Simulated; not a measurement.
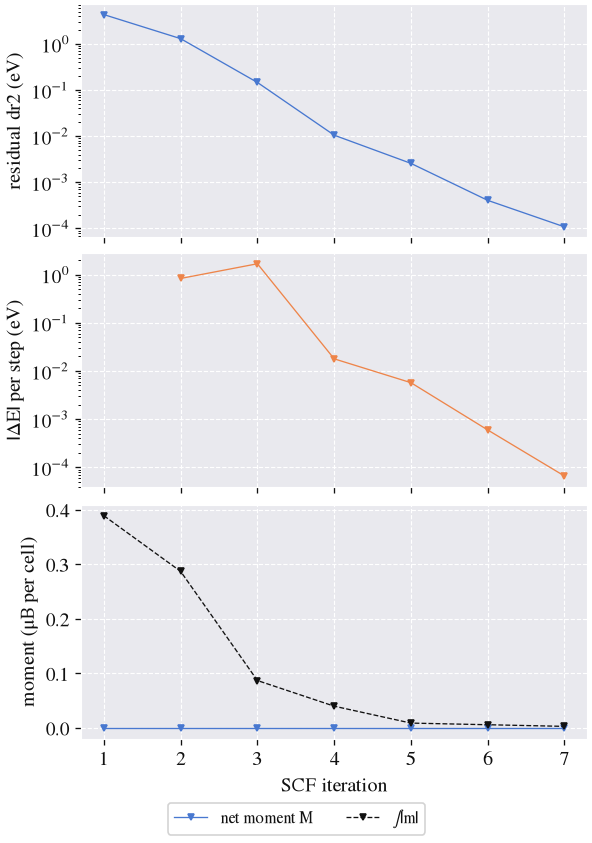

The plot shows the SCF iterations of a calculation: density residual dr2, step-to-step change of the Harris–Foulkes energy, magnetic moments. dr2 is the charge part; the magnetisation has a residual of its own.

ZrS$_{3}$ (slab, 8 atoms in the cell), run with an electronic-structure code.

```
crystal:
  lattice:
    - [3.6103769529, 0.0, 0.0]
    - [0.0, 5.35587203, 0.0]
    - [0.0, 0.0, 37.8628839904]
  atoms:
    - { symbol: S, position: [0.25, 0.6230575103, 0.4232773644], spin: 1.0 }
    - { symbol: S, position: [0.25, 0.2336343986, 0.4232876799], spin: 1.0 }
    - { symbol: Zr, position: [0.75, 0.4283823342, 0.4647901192], spin: 1.0 }
    - { symbol: S, position: [0.75, 0.9283686682, 0.4861098738], spin: 2.0 }
    - { symbol: S, position: [0.25, 0.4283800578, 0.5138901262], spin: 1.0 }
    - { symbol: Zr, position: [0.25, 0.9283663918, 0.5352098808], spin: 3.0 }
    - { symbol: S, position: [0.75, 0.1231143274, 0.5767123201], spin: 2.0 }
    - { symbol: S, position: [0.75, 0.7336912157, 0.5767226356], spin: 1.0 }
  periodic: [true, true, false]
basis:
  ecutwfc: 420
kpoints:
  mp_grid: { grid: [8, 6, 1] }
hamiltonian:
  xc: pbe
  dispersion: d3bj
scf:
  occupations: { method: gaussian, width: 0.02 }
  algorithm: direct_min
output:
  forces: true
  eigenvalues: true
  stress: true
magnetization:
  spin_polarized: true
```

Launched with:
```bash
dft run input.yaml --threads 2 --pin off --max-ram 5120MiB --backend cpu --events-out ev --progress --plain --runs-dir out
```

Q: Was self-consistency reached?

A: It was still iterating, at step 7, when the time limit ended it. The residual is still falling at the last step (down to 1.1 × 10⁻⁴).

Q: How do the moments develop?

A: The net moment stays at 0.00 μB per cell, though in an unconverged run this needn't be final.

Time and hardware: the run behind this (8 atoms in its input) was stopped at its time limit after 4.5 min of wall time on 2 threads of Arm Neoverse N1, with a peak memory of 2.3 GiB. The host was shared, so the time is rough. The program was a development build.
